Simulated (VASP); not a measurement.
## BaCuSe2: energy above the fitted minimum against volume, fitted and tested on a withheld row

System: BaCuSe2, 1 Ba, 2 Se and 1 Cu in the cell, space group I-4m2. It takes the structure of a Materials Project entry for BaCuS2 (space group 119 there), with some of its atoms replaced by other elements, volume scaled by an estimate. From the study “A VASP study of BaCuSe2 (PBE + D3): structure first, properties next”.

Method: Birch-Murnaghan fit, PBE with D3; plane waves and PAW; invented cell (VASP 6.6.1). Spin-orbit coupling is left out, and with elements this heavy it would split and shift bands near the Fermi level. Magnetism was not tested. With an odd electron count and no spin the cell is a metal by construction. All values are for a static lattice at zero temperature.

Results; the value marked ? is withheld:

| volume (Å³/atom) | energy above the fitted minimum (eV/atom) |
| --- | --- |
| 23.414 | 0.01868 |
| 23.912 | 0.00828 |
| 24.41 | 0.00222 |
| 24.909 | ? |
| 25.407 | 0.00128 |
| 25.905 | 0.00559 |
| 26.403 | 0.01266 |

**Question.** Fit the rows given and predict the energy above the fitted minimum at volume = 24.909 Å³/atom.

**Law.** Energy against volume follows the Birch–Murnaghan form, which is a polynomial in the Eulerian strain: third order, a cubic in t = (V/24.909)^(−2/3) − 1. In symbols, E = c0 + c1 t + c2 t² + c3 t³, with energy above the fitted minimum in eV/atom.

**Fit.** Least squares on 6 rows gives c0 = 2.1546e-5, c1 = 0.0302407, c2 = 9.64259 and c3 = 3.63168.

| volume (Å³/atom) | t | computed | fit | computed − fit |
| --- | --- | --- | --- | --- |
| 23.414 | 0.042127 | 0.01868 | 0.018679 | 0.000001 |
| 23.912 | 0.027607 | 0.00828 | 0.008282 | -0.000002 |
| 24.41 | 0.013582 | 0.00222 | 0.002220 | 0.000000 |
| 25.407 | -0.01311 | 0.00128 | 0.001274 | 0.000006 |
| 25.905 | -0.025799 | 0.00559 | 0.005597 | -0.000007 |
| 26.403 | -0.038088 | 0.01266 | 0.012658 | 0.000002 |

The slope vanishes at t = -0.001569, so the minimum lies at V = 24.909 × (1 + t)^(−3/2) = 24.97 Å³/atom. There B = V d²E/dV² = (4/9)(1 + t)² (d²E/dt²) / V = 54.7 GPa.

**Prediction.** At volume = 24.909 Å³/atom, t = 0, so the law predicts 0.000022 eV/atom. The computed value is 0.00002 eV/atom, within one unit of its last digit of the prediction. The row lies between fitted rows, so this is an interpolation. The miss is of the size of the rounding of the printed values.

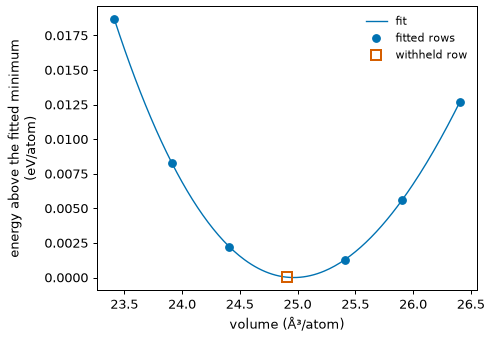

The rows, the fitted law and the withheld row.

Measured cost of this study's runs, whether or not they are used above (VASP, PBE with dispersion, BaCuSe2, 4 atoms, cutoff 400 eV), all on 2 MPI ranks of AMD EPYC 7R43 (Zen 3), shared host:

| run | k-mesh | runs | wall time |
| --- | --- | --- | --- |
| cell relaxation | 6×6×6 | 1 | 95 s |
| cell relaxation | 8×8×8 | 1 | 6.2 min |
| SCF | 8×8×8 | 8 | 1.7 to 2.5 min each |
| SCF and bands | 8×8×8 | 1 | 5.3 min |
| SCF and DOS | 11×11×11 | 1 | 7.3 min |

[Hosts, paths, dates, database ids (printed as entryN), source tags and the programs' standing remarks are cut or masked in the printed files.]

[A measured line is paired with the nearest computed mode of its activity, which favours agreement.]

[In band tables of VASP the shares of atoms and orbitals are scaled to a sum of 1 inside the atoms' spheres.]
